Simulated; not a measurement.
# Bands, cutoff and cost in G0W0 for BaTiO3 (P4mm), part 2 of 2

Aim: see how the G0W0 gap of BaTiO3 (P4mm) on PBE moves with empty bands and screening cutoff, and what each rung costs.

G0W0 on PBE, plane waves, PAW. Known limits of the many-body steps: not at the basis limit; no spin-orbit coupling; coarse k mesh.

So far. Step 4 (411 empty bands, screening to 200 eV): Against the run with 4×4×4 mesh, 191 empty bands, screening to 120 eV, the gap moves by +0.05 eV.

## Step 5: Changing the frequency model: 4×4×4 mesh, 191 empty bands, screening to 120 eV, plasmon pole

A plasmon pole stands in for the full frequency dependence of the screening; this run shows what that costs in accuracy. Bands and cutoff differ from the step before, so it is read against an earlier run that matches them.

Contents of input.yaml:

```yaml
crystal:
  lattice:
    - [3.99048, 0.0, 0.0]
    - [0.0, 3.99048, 0.0]
    - [0.0, 0.0, 4.02303]
  atoms:
    - { symbol: Ba, position: [0.0, 0.0, 0.0] }
    - { symbol: Ti, position: [0.5, 0.5, 0.522] }
    - { symbol: O, position: [0.5, 0.5, 0.979] }
    - { symbol: O, position: [0.5, 0.0, 0.488] }
    - { symbol: O, position: [0.0, 0.5, 0.488] }
kpoints:
  mp_grid: { grid: [4, 4, 4] }
hamiltonian:
  xc: pbe
scf:
  occupations: { method: fixed }
gw:
  n_empty_bands: 191
  ecut_chi: 120
  qp_bands: [v2, c2]
  qp_kpoints: band_edges
  screening: { model: godby_needs }
```

Started as:

```console
> dft run input.yaml --threads 3 --pin off --max-ram 92160MiB --backend cuda --events-out ev --progress --plain --runs-dir out --devices 1 --max-vram 13GiB
```

Numbers of over 12 decimals in the logs are rounded to 6 here.

The log of the run:

```text
GPUs: using 1 of 1 available (devices: 1).
[...]
GPU FFT provider: cuFFT
GPU libraries: cuBLAS 13.8.2, cuFFT 12.4.0, cuSOLVER 12.3.4
Crystal: 5 atoms, lattice volume = 64.062 Å³
Basis set: ecut = 420 eV, 1245 PW (Γ)
Bands: 25, of which v1, the nominal top of the filled ones, is band 20 counted from 1 (19 counted from 0)
Symmetry: 8 space group operations
[...]
k-points: 18 of 64 (time reversal used)
[...]
16    22     14.3347   -14.7481    -6.9525   -23.2771  0.7511    15.9271    15.9112  root
    17    19     10.2263   -25.8266     4.8505   -20.7575  0.7626    10.0074    10.0077  root
    17    20     10.4012   -25.8870     4.8943   -20.8018  0.7616    10.2099    10.2102  root
    17    21     14.6387   -14.6074    -7.4091   -23.6292  0.7431    16.2415    16.2514  root ?
    17    22     14.6512   -14.7347    -7.2779   -23.6315  0.7472    16.2954    16.2701  root
[key lines of the parts left out:]
SCF converged after 7 iterations
Free energy (F): -10159.572460 eV
Fermi energy:    10.401152 eV
```

Wall time 28 s (1 × NVIDIA H100 80GB HBM3 (shared by 6 runs) with 3 threads of AMD EPYC 7R13 (Zen 3), shared host); peak memory 1.3 GiB; 27 s of CPU time.

Numbers from this step:

```yaml
bands_summed: 211
plasmon_pole_fit_frequency: 29.34 eV
rpa_eps_infinity_on_this_mesh_eigenvalues: 5.654, 6.265, 6.265
plane_waves_in_the_screening_matrix: 179
g0w0_gap_on_the_mesh: 3.316 eV
k_of_the_valence_top: -0.5, -0.5, -0.5
k_of_the_conduction_bottom: 0, 0, 0
starting_gap_on_the_mesh: 1.856 eV
least_direct_g0w0_gap_on_the_computed_points: 3.664 eV
```

Against the run with 4×4×4 mesh, 191 empty bands, screening to 120 eV, the gap moves by −0.010 eV.

## Step 6: Changing the files: 4×4×4 mesh, 191 empty bands, screening to 120 eV, hard PAW files

Other atomic data (hard PAW) test the pseudisation: the cutoff goes from 420 to 930 eV, with the same valence electrons.

input.yaml, as its differences from that of step 5:

```diff
@@ -15,2 +15,3 @@
   xc: pbe
+  pseudopotentials: { kind: paw, source: dft }
 scf:
@@ -22,2 +23,2 @@
   qp_kpoints: band_edges
-  screening: { model: godby_needs }
+  screening: { model: contour_deformation }
```

The log of the run:

```text
GPUs: using 1 of 1 available (devices: 1).
[...]
GPU FFT provider: cuFFT
GPU libraries: cuBLAS 13.8.2, cuFFT 12.4.0, cuSOLVER 12.3.4
Crystal: 5 atoms, lattice volume = 64.062 Å³
Basis set: ecut = 930 eV, 4101 PW (Γ)
Bands: 25, of which v1, the nominal top of the filled ones, is band 20 counted from 1 (19 counted from 0)
Symmetry: 8 space group operations
[...]
k-points: 18 of 64 (time reversal used)
[...]
1    22     13.4054   -14.1250    -6.3819   -21.7803  0.7160    14.7202    14.6788  root
[...]
17    19     10.2493   -25.8283     4.7760   -20.7567  0.7185     9.9519     9.9537  root
    17    20     10.4237   -25.8895     4.8139   -20.8027  0.7163    10.1493    10.1508  root
    17    21     14.6603   -14.6025    -7.7412   -23.6219  0.6702    16.0073    15.9386  root
    17    22     14.6730   -14.7292    -7.5692   -23.6230  0.6764    16.0690    15.9975  root
[key lines of the parts left out:]
SCF converged after 11 iterations
Free energy (F): -10144.583272 eV
Fermi energy:    10.423742 eV
```

Elapsed: 21 s, on 1 × NVIDIA H100 80GB HBM3 (shared by 6 runs) with 3 threads; peak memory 1.5 GiB; 21 s of CPU time.

This step gave:

* bands summed: 211
* RPA ε∞ on this mesh (eigenvalues): 5.657, 6.271, 6.271
* plane waves in the screening matrix: 179
* G0W0 gap on the mesh: 3.328 eV
* k of the valence top: -0.5, -0.5, -0.5
* k of the conduction bottom: 0, 0, 0
* starting gap on the mesh: 1.850 eV
* least direct G0W0 gap on the computed points: 3.669 eV

Against the run with 4×4×4 mesh, 191 empty bands, screening to 120 eV, the gap moves by +0.001 eV.

## Step 7: The runs together

Times are wall times on 1 × NVIDIA H100 80GB HBM3 (shared by 6 runs) with 3 threads of AMD EPYC 7R13 (Zen 3), shared host, good to a factor of about two.

```csv
mesh,files,frequency,bands summed,cutoff (eV),start (eV),G0W0 (eV),time,host memory (GiB)
4×4×4,default PAW,contour deformation,87,60,1.856,3.467,20 s,1.1
4×4×4,default PAW,contour deformation,211,120,1.856,3.326,21 s,1.3
4×4×4,default PAW,contour deformation,431,200,1.856,3.374,36 s,1.8
4×4×4,default PAW,plasmon pole,211,120,1.856,3.316,28 s,1.3
4×4×4,hard PAW,contour deformation,211,120,1.850,3.328,21 s,1.5
```

How the two edges are built up, in eV (the quasiparticle level is the starting level plus Σx plus Σc less Vxc):

```csv
run,edge,start,Σx,Σc,Vxc,Z,QP
87 bands,valence top,10.40,-25.89,5.12,-20.80,0.72,10.43
87 bands,conduction bottom,12.26,-12.54,-6.02,-20.21,0.74,13.90
211 bands,valence top,10.40,-25.89,4.82,-20.80,0.72,10.14
211 bands,conduction bottom,12.26,-12.54,-6.46,-20.21,0.74,13.46
431 bands,valence top,10.40,-25.89,4.58,-20.80,0.71,9.90
431 bands,conduction bottom,12.26,-12.54,-6.65,-20.21,0.73,13.27
```

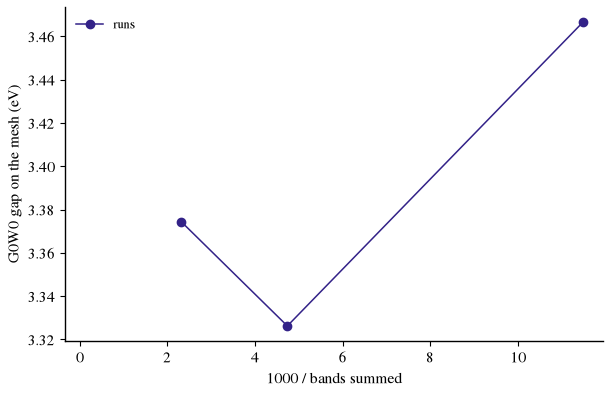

The gap against one over the number of bands.

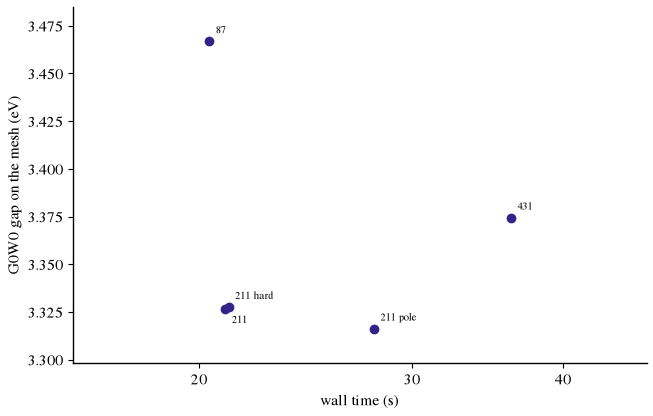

Result against wall time.

## Step 8: Summary of results

```json
{
  "87 bands, 60 eV": "3.467 eV",
  "211 bands, 120 eV": "3.326 eV",
  "431 bands, 200 eV": "3.374 eV",
  "mesh and start": "4×4×4, PBE"
}
```

In words: From 87 to 431 bands the gap moves by −0.09 eV. Σc changes by −0.54 eV at the valence top and −0.63 eV at the conduction bottom, so the levels themselves move more than the gap between them. The gap turns back along the series, so no limit is drawn from it. The plasmon-pole model gives −0.01 eV against contour deformation, 1 % of the correction, and saved no time in this program. Hard PAW files move the gap by +0.001 eV at equal bands and cutoff, −0.01 eV of it in the start. The 4×4×4 mesh is coarse for this cell (its supercell is 16 Å along the shortest edge). The RPA ε∞ on it, from the PBE start, is 5.64 and 6.24; such meshes misread the long-range screening, most where the gap is narrow. The many-body steps are scalar-relativistic: spin-orbit coupling is not in them.

[Paths, hosts, dates, memory and timing lines, banners, echoed tables and standing remarks are left out of the program output.]

[Logs are printed without paths, hosts, clocks, repeated set-up lines and the standing remarks that a program may print on its own settings, such as how far it seeks lower states.]

[Runs of the session that timed out or met a known fault of the program may be left out.]

[Cells called generated may have been cut or substituted from an entry of the Crystallography Open Database or the Materials Project.]

[Hosts, paths, dates, database ids (printed as entryN), source tags and the programs' standing remarks are cut or masked in the printed files.]
